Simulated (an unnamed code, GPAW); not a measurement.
## Cu3SeI (model structure): convergence and level of theory in optics

Aim: to see which settings the spectrum of Cu3SeI (model structure) depends on. The cell was made here by substitution or stacking, whether or not such a phase is known. It was built so: All Ag replaced by Cu and S replaced by Se in the R3 structure of Ag3SI. The cell is first relaxed with the unnamed code.

Main program and level: GPAW 26.7.0; DFT, PBE, plane-wave PAW (GPAW data sets), scalar-relativistic, RPA, optical limit.

**1. The structure**

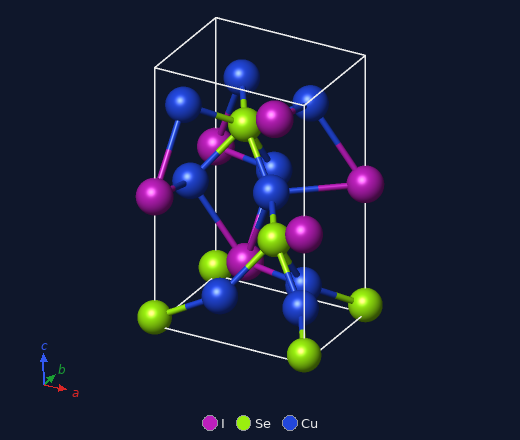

The cell as given, slightly off an axis (iodine pink, selenium green, copper blue). This picture shows the conventional cell, with its axes. Bonds to atoms that aren't drawn are left out. Some periodic images of atoms are drawn too.

**2. Relaxation**

The structure was built or cut out here, so it is relaxed before any spectrum is computed.

This step: DFT, PBE, plane-wave PAW, default files, scalar-relativistic, relaxation (unnamed code).

The input, input.yaml:

```yaml
crystal:
  lattice:
    - [3.33220152, 1.92384744, 2.72073115]
    - [-3.33220152, 1.92384744, 2.72073115]
    - [0.0, -3.84769489, 2.72073115]
  atoms:
    - { symbol: I, position: [0.5, 0.5, 0.5] }
    - { symbol: Se, position: [0.0319, 0.0319, 0.0319] }
    - { symbol: Cu, position: [0.8895, 0.0175, 0.53] }
    - { symbol: Cu, position: [0.0175, 0.53, 0.8895] }
    - { symbol: Cu, position: [0.53, 0.8895, 0.0175] }
kpoints:
  mp_grid: { grid: [5, 5, 5] }
scf:
  occupations: { method: fermi_dirac, width: 0.05 }
hamiltonian:
  xc: pbe
output:
  forces: true
  stress: true
relax:
  f_tol: 0.02
  max_steps: 50
  cell: {}
```

Started as:

```bash
$ dft run input.yaml --threads 1 --pin off --max-ram 4096MiB --backend cpu --events-out ev --progress --plain --runs-dir out
```

Numbers of over 12 decimals in the logs are rounded to 6 here.

The program printed:

```text
Engine: dft, x86_64-unknown-linux-gnu
Pseudopotentials: kind: paw
Pseudopotential: I, paw, valence charge 17, recommended cutoff 420 eV (normal), I.paw
Pseudopotential: Se, paw, valence charge 16, recommended cutoff 420 eV (normal), Se.paw
Pseudopotential: Cu, paw, valence charge 19, recommended cutoff 420 eV (normal), Cu.paw
Functional definition: PBE
  parameter kappa = 0.804
[...]
cell:  # Å, volume = 97.0758 Å³
    - [3.223381, 1.861020, 2.697099]
    - [-3.223381, 1.861020, 2.697099]
    - [-3.343107952904992e-18, -3.722040, 2.697099]
  atoms:
    - { symbol: I, position: [0.501664, 0.501664, 0.501664] }
    - { symbol: Se, position: [0.054883, 0.054883, 0.054883] }
    - { symbol: Cu, position: [0.842172, 0.016283, 0.553899] }
    - { symbol: Cu, position: [0.016283, 0.553899, 0.842172] }
    - { symbol: Cu, position: [0.553899, 0.842172, 0.016283] }
[key lines of the parts left out:]
SCF converged after 8 iterations
Free energy (F): -32857.539086 eV
Fermi energy:    11.494843 eV
P = ⅓ Tr σ = 0.0179 GPa (0.179 kbar)
```

It took 77 s on 1 thread of Intel Xeon Platinum 8488C (Sapphire Rapids), shared host; peak memory 0.49 GiB.

Relaxation path:

```
step  energy less that of the first step (eV)  largest force component (eV/Å)  pressure (GPa)  volume (Å³)
   1                                   0.0000                          0.3830           -2.22       104.65
   2                                  -0.1883                          0.3452           -0.55        99.74
   3                                  -0.2870                          0.1265            1.47        94.75
   4                                  -0.3007                          0.0520           -0.67        98.13
   5                                  -0.3026                          0.0786           -0.19        97.77
   6                                  -0.3051                          0.0445           -0.05        97.11
   7                                  -0.3055                          0.0183            0.02        97.07
   8                                  -0.3055                          0.0124           -0.02        97.09
   9                                  -0.3055                          0.0003            0.00        97.08
 10*                                  -0.3021                          0.0003            0.02        97.08
```

Relaxation steps marked * repeat the geometry before them on a plane-wave basis chosen anew for their cell, so energy and pressure can jump there.

The run keeps the 3 symmetry operations that it works with, so distortions that break them were not tested.

| conventional cell, symmetrised | before | after | change |
| --- | --- | --- | --- |
| a (Å) | 6.664 | 6.447 | -3.3 % |
| b (Å) | 6.664 | 6.447 | -3.3 % |
| c (Å) | 8.162 | 8.091 | -0.9 % |
| volume (Å³/atom) | 20.93 | 19.42 | -7.2 % |

The atoms that moved most (Å, as changes of fractional coordinates times the final cell):

```csv
atom,dx,dy,dz,length
Cu5,0.230,-0.039,-0.066,0.242
Cu4,-0.081,0.218,-0.066,0.242
Cu3,-0.149,-0.179,-0.066,0.242
Se2,0.000,0.000,0.186,0.186
I1,0.000,0.000,0.013,0.013
```

The relaxed structure:

```xyz
5
Lattice="3.2234 1.8610 2.6971 -3.2234 1.8610 2.6971 0.0000 -3.7220 2.6971" Properties=species:S:1:pos:R:3 pbc="T T T"
I     0.0000    0.0000    4.0591
Se    0.0000    0.0000    0.4441
Cu    2.6622   -0.4640    3.8093
Cu   -1.7329   -2.0735    3.8093
Cu   -0.9292    2.5375    3.8093
```

The relaxation ends with a largest force component of 3.3e-4 eV/Å and a pressure of 0.02 GPa.

**3. Ground state**

The self-consistent density comes first; it also tells whether there is a gap, which decides the occupations and the need for a Drude term.

This step: DFT, PBE, plane-wave PAW (GPAW data sets), scalar-relativistic, ground state (GPAW 26.7.0).

The input, gs.py:

```python
from ase import Atoms
from ase.dft.bandgap import bandgap
from gpaw import GPAW, PW, FermiDirac

atoms = Atoms(['I', 'Se', 'Cu', 'Cu', 'Cu'],
              cell=[[3.22338107, 1.86101993, 2.69709895],
                    [-3.22338107, 1.86101993, 2.69709895],
                    [0.00000000, -3.72203986, 2.69709895]],
              scaled_positions=[[0.50166368, 0.50166368, 0.50166368],
                                [0.05488263, 0.05488263, 0.05488263],
                                [0.84217165, 0.01628323, 0.55389881],
                                [0.01628323, 0.55389881, 0.84217165],
                                [0.55389881, 0.84217165, 0.01628323]],
              pbc=[True, True, True])
atoms.calc = GPAW(mode=PW(450), xc='PBE', kpts={'size': (5, 5, 5), 'gamma': True},
                  occupations=FermiDirac(0.05), maxiter=150, txt='gs.txt')
print('energy (eV)', atoms.get_potential_energy())
print('Fermi level (eV)', atoms.calc.get_fermi_level())
print('valence electrons', atoms.calc.get_number_of_electrons())
print('gap (eV)', bandgap(atoms.calc, output=None)[0])
print('direct gap (eV)', bandgap(atoms.calc, direct=True, output=None)[0])
atoms.calc.write('gs.gpw')
```

Started as:

```bash
$ OMP_NUM_THREADS=1 python gs.py
```

The program printed:

```text
__  _  _
 | _ |_)|_||  |
 |__||  | ||/\| - 26.7.0

Versions:
  Python: 3.12.14
  ASE:    3.29.0
  Numpy:  2.5.5
  Scipy:  1.18.1
  Libxc:  7.0.0

Input parameters:
  mode=PW(ecut=450.000000),
  kpts=MonkhorstPack(size=(5, 5, 5), gamma=True),
  maxiter=150,
  occupations=Occupations(name='fermi-dirac', width=0.05, fixmagmom=False),
  xc=XC(name='PBE')

Diagonalizing LCAO Hamiltonian
Converting LCAO to pw mode

[...]
|         30 |        13.484 |     0.000 |
|         31 |        15.296 |     0.000 |

Gap: 0.645 eV
Transition (v -> c):
  (s=0, k=40, n=22, [0.40, -0.40, 0.00]) -> (s=0, k=0, n=23, [0.00, 0.00, 0.00])
Direct/indirect transitions are different
Direct gap: 0.836 eV
Transition at: (s=0, k=0, n=22, [0.00, 0.00, 0.00])

--- standard output ---
energy (eV) -15.936006
Fermi level (eV) 6.585921
valence electrons 46.0
gap (eV) 0.644795
direct gap (eV) 0.835844
[key lines of the parts left out:]
Converged in 9 steps
Free energy:     -15.936039
dipole moment: (-0.000001, -0.000003, -31.697228)  # |e|*Ang
```

This step gave:

| Property | Result |
| --- | --- |
| energy | -15.94 eV |
| Fermi energy | 6.586 eV |
| gap on the k-mesh | 0.6448 eV |
| direct gap on the mesh | 0.8358 eV |
| electrons | 46 |

There is a gap, 0.64 eV on this mesh (points off the mesh can give less), so no carriers' term is needed.

**4. Bands for the response**

At the fixed density, many empty bands are solved on the mesh of the response, since the spectrum sums over them.

This step: DFT, PBE, plane-wave PAW (GPAW data sets), scalar-relativistic, bands at fixed density (GPAW 26.7.0).

The input, nscf.py:

```python
from ase.dft.bandgap import bandgap
from gpaw import GPAW, FermiDirac

calc = GPAW('gs.gpw').fixed_density(kpts={'size': (6, 6, 6), 'gamma': True}, nbands=53, convergence={'bands': 47},
                                    occupations=FermiDirac(0.001), txt='nscf.txt')
print('gap (eV)', bandgap(calc, output=None)[0])
print('direct gap (eV)', bandgap(calc, direct=True, output=None)[0])
calc.write('full.gpw', mode='all')
```

Started as:

```bash
$ OMP_NUM_THREADS=1 python nscf.py
```

The program printed:

```text
Diagonalizing LCAO Hamiltonian
Converting LCAO to pw mode
convergence criteria:
- Maximum integral of absolute [eigenst]ate change: 4e-08 eV^2 / valence electron
maximum number of iterations: 150

SCF iterations
|iter     |      energy | eigst |  dens |
|iter:   1||             | +2.76 |       |
|iter:   2||             | +1.68 |       |
|iter:   3||             | +0.73 |       |
[...]
|iter:  12||             | -6.55 |       |
|iter:  13||             | -7.15 |       |
|iter:  14||             | -7.65c|       |
SCF steps: 14
  __  _  _
 | _ |_)|_||  |
 |__||  | ||/\| - 26.7.0

Versions:
  Python: 3.12.14
  ASE:    3.29.0
  Numpy:  2.5.5
  Scipy:  1.18.1
  Libxc:  7.0.0

Input parameters:
  mode=PW(ecut=450.000000),
  convergence={'bands': 47},
  gpts=array([24, 24, 24]),
  kpts=MonkhorstPack(size=(6, 6, 6), gamma=True),
  maxiter=150,
  nbands=53,
  occupations=Occupations(name='fermi-dirac', width=0.001, fixmagmom=False),
  parallel={},
  xc=XC(name='PBE')

--- standard output ---
gap (eV) 0.643858
direct gap (eV) 0.835844
```

Numbers from this step:

| Item | Value |
| --- | --- |
| gap on the k-mesh | 0.6439 eV |

**5. Dielectric function, RPA**

Transitions between filled and empty bands, summed over the zone, give the optical response, so mesh, band count and broadening shape it.

The induced potential is part of this response.

This step: DFT, PBE, plane-wave PAW (GPAW data sets), scalar-relativistic, RPA, optical limit (GPAW 26.7.0).

The input, df.py:

```python
from gpaw.response.df import DielectricFunction

df = DielectricFunction('full.gpw', frequencies={'type': 'nonlinear', 'domega0': 0.03, 'omega2': 8},
                        ecut=30,
                        eta=0.2,
                        nbands=47,
                        txt='df.txt')
for direction in ['x', 'z']:
    df.get_dielectric_function(xc='RPA', direction=direction, filename=f'df_{direction}.csv')
```

Started as:

```bash
$ OMP_NUM_THREADS=1 python df.py
```

The program printed:

```text
Using integrator: PointIntegrator
NonLinearFrequencyDescriptor(from 0.000 to 34.330 eV, 413 points)
Nonperiodic BCs:  [False False False]
Using integrator: PointIntegrator
NonLinearFrequencyDescriptor(from 0.000 to 34.330 eV, 413 points)
Nonperiodic BCs:  [False False False]

Calculating chi0 body with:
    Ground state adapter containing:
    Number of spins: 1
    Number of kpoints: 216
    Number of irreducible kpoints: 112
    Number of completely occupied states: 23
    Number of partially occupied states: 23

    Linear response parametrization:
    q_c: [0.0, 0.0, 0.0]
[...]
Calculating chi0 optical extensions with:
    Ground state adapter containing:
    Number of spins: 1
    Number of kpoints: 216
    Number of irreducible kpoints: 112
    Number of completely occupied states: 23
    Number of partially occupied states: 23

    Linear response parametrization:
    Number of frequency points: 413
    Planewave cutoff: 30.0
    Number of bands: 47
    Number of planewaves: 33
    Broadening (eta): 0.2
Integrating chi0 head and wings.

Symmetries of q_c:
    Direct symmetries (Uq -> q): 1
    Indirect symmetries (TUq -> q): 1
In total 2 allowed symmetries.

112 groups of equivalent kpoints. 48.148148% reduction.

Integral kind: spectral function wings
```

This step gave:

| Item | Value |
| --- | --- |
| electronic dielectric constant ε∞, mean over x, y and z (by symmetry where fewer were run) | 11.89 |

Sum at mesh points, not converged in k; values under the direct gap are tails of Lorentzian lines. Im ε against photon energy; read off at these points:

| photon energy (eV) | E ∥ x | E ∥ z |
| --- | --- | --- |
| 0.0 | 0 | 0 |
| 2.0 | 5.68 | 7.65 |
| 2.8 | 10.00 | 13.5 |
| 3.1 | 11.0 | 10.9 |
| 4.0 | 10.3 | 7.47 |
| 6.0 | 6.56 | 8.67 |
| 8.0 | 3.98 | 3.74 |
| 10.0 | 2.50 | 2.24 |
| 12.0 | 1.45 | 1.52 |
| 14.0 | 0.993 | 0.958 |
| 16.0 | 0.710 | 0.718 |

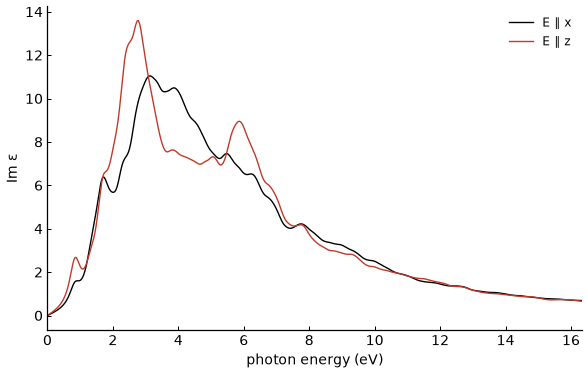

Im ε against photon energy.

The Im ε (E ∥ x) has its highest peak at 3.14 eV. 

**6. Bootstrap kernel with scissors of 1.5 eV**

The bootstrap kernel takes its long-range strength from the dielectric function itself, with no typed parameter.

This step: DFT, PBE, plane-wave PAW (GPAW data sets), scalar-relativistic, linear-response TDDFT with the bootstrap kernel, optical limit (GPAW 26.7.0).

The input, df.py:

```python
from gpaw.response.df import DielectricFunction

df = DielectricFunction('full.gpw', frequencies={'type': 'nonlinear', 'domega0': 0.03, 'omega2': 8},
                        ecut=30,
                        eta=0.2,
                        nbands=47,
                        eshift=1.5,
                        txt='df.txt')
for direction in ['x']:
    df.get_dielectric_function(xc='Bootstrap', direction=direction, filename=f'df_{direction}.csv')
```

Started as:

```bash
$ OMP_NUM_THREADS=1 python df.py
```

The program printed:

```text
Using integrator: PointIntegrator
NonLinearFrequencyDescriptor(from 0.000 to 34.330 eV, 413 points)
Nonperiodic BCs:  [False False False]
Using integrator: PointIntegrator
NonLinearFrequencyDescriptor(from 0.000 to 34.330 eV, 413 points)
Nonperiodic BCs:  [False False False]

Calculating chi0 body with:
    Ground state adapter containing:
    Number of spins: 1
    Number of kpoints: 216
    Number of irreducible kpoints: 112
    Number of completely occupied states: 23
    Number of partially occupied states: 23

    Linear response parametrization:
    q_c: [0.0, 0.0, 0.0]
[...]
Calculating chi0 optical extensions with:
    Ground state adapter containing:
    Number of spins: 1
    Number of kpoints: 216
    Number of irreducible kpoints: 112
    Number of completely occupied states: 23
    Number of partially occupied states: 23

    Linear response parametrization:
    Number of frequency points: 413
    Planewave cutoff: 30.0
    Number of bands: 47
    Number of planewaves: 33
    Broadening (eta): 0.2
Integrating chi0 head and wings.

Symmetries of q_c:
    Direct symmetries (Uq -> q): 1
    Indirect symmetries (TUq -> q): 1
In total 2 allowed symmetries.

112 groups of equivalent kpoints. 48.148148% reduction.

Integral kind: spectral function wings
```

Read-outs, printed or worked out from the files:

- electronic dielectric constant ε∞ along x: 9.115

The sum runs over mesh points 0.23 Å⁻¹ apart with no interpolation, so peaks are partly noise of the mesh and static values carry its error.

The runs together. The Im ε by photon energy; read off at these points:

```
photon energy (eV)  base run  bootstrap kernel with scissors of 1.5 eV
               0.0         0                                         0
               1.0      1.62                                     0.192
               2.0      5.68                                     0.920
               3.0      10.8                                      7.02
               3.1      11.0                                      8.20
               4.0      10.3                                      10.1
               4.5      8.94                                      13.0
               5.0      7.58                                      11.4
               6.0      6.56                                      8.90
               7.0      4.90                                      7.25
               8.0      3.98                                      5.55
               9.0      3.24                                      3.86
              10.0      2.50                                      3.23
              11.0      1.83                                      2.68
              12.0      1.45                                      1.98
              13.0      1.17                                      1.50
              14.0     0.993                                      1.32
              15.0     0.815                                      1.04
              16.0     0.710                                     0.882
```

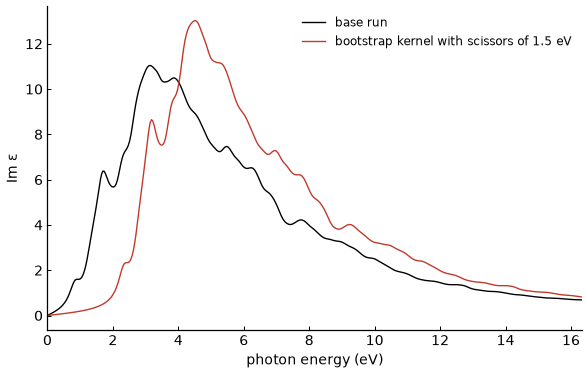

Im ε, plotted against photon energy.

ε∞ along x goes from 11.6 to 9.11. Kernel and scissors change together here, so their effects are mixed.

**7. ALDA kernel**

ALDA on top of RPA lets exchange and correlation respond too.

This step: DFT, PBE, plane-wave PAW (GPAW data sets), scalar-relativistic, linear-response TDDFT with the ALDA kernel, optical limit (GPAW 26.7.0).

The input, df.py:

```python
from gpaw.response.df import DielectricFunction

df = DielectricFunction('full.gpw', frequencies={'type': 'nonlinear', 'domega0': 0.03, 'omega2': 8},
                        ecut=30,
                        eta=0.2,
                        nbands=47,
                        txt='df.txt')
for direction in ['x']:
    df.get_dielectric_function(xc='ALDA', direction=direction, filename=f'df_{direction}.csv')
```

Started as:

```bash
$ OMP_NUM_THREADS=1 python df.py
```

The program printed:

```text
Using integrator: PointIntegrator
NonLinearFrequencyDescriptor(from 0.000 to 34.330 eV, 413 points)
Nonperiodic BCs:  [False False False]
Using integrator: PointIntegrator
NonLinearFrequencyDescriptor(from 0.000 to 34.330 eV, 413 points)
Nonperiodic BCs:  [False False False]

Calculating chi0 body with:
    Ground state adapter containing:
    Number of spins: 1
    Number of kpoints: 216
    Number of irreducible kpoints: 112
    Number of completely occupied states: 23
    Number of partially occupied states: 23

    Linear response parametrization:
    q_c: [0.0, 0.0, 0.0]
[...]
Calculating chi0 optical extensions with:
    Ground state adapter containing:
    Number of spins: 1
    Number of kpoints: 216
    Number of irreducible kpoints: 112
    Number of completely occupied states: 23
    Number of partially occupied states: 23

    Linear response parametrization:
    Number of frequency points: 413
    Planewave cutoff: 30.0
    Number of bands: 47
    Number of planewaves: 33
    Broadening (eta): 0.2
Integrating chi0 head and wings.

Symmetries of q_c:
    Direct symmetries (Uq -> q): 1
    Indirect symmetries (TUq -> q): 1
In total 2 allowed symmetries.

112 groups of equivalent kpoints. 48.148148% reduction.

Integral kind: spectral function wings
```

Numbers from this step:

```
electronic dielectric constant ε∞ along x : 11.72
```

The runs together. The Im ε by photon energy; read off at these points:

| photon energy (eV) | base run | ALDA kernel |
| --- | --- | --- |
| 0.0 | 0 | 0 |
| 2.0 | 5.68 | 5.70 |
| 3.1 | 11.0 | 11.1 |
| 4.0 | 10.3 | 10.5 |
| 6.0 | 6.56 | 6.79 |
| 8.0 | 3.98 | 4.14 |
| 10.0 | 2.50 | 2.54 |
| 12.0 | 1.45 | 1.47 |
| 14.0 | 0.993 | 0.996 |
| 16.0 | 0.710 | 0.722 |

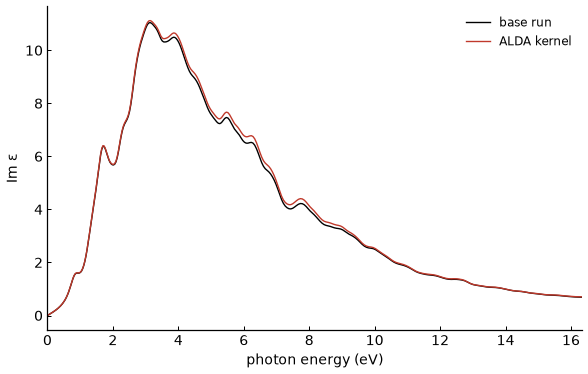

Im ε against photon energy.

ε∞ along x goes from 11.6 to 11.7.

(Part 1 of 2 ends here.)

[Machine, clock and banner lines and Python warnings are left out of the logs.]

[Logs are printed without paths, hosts, clocks, repeated set-up lines and the standing remarks that a program may print on its own settings, such as how far it seeks lower states.]

[Hosts, paths, dates, database ids (printed as entryN), source tags and the programs' standing remarks are cut or masked in the printed files.]
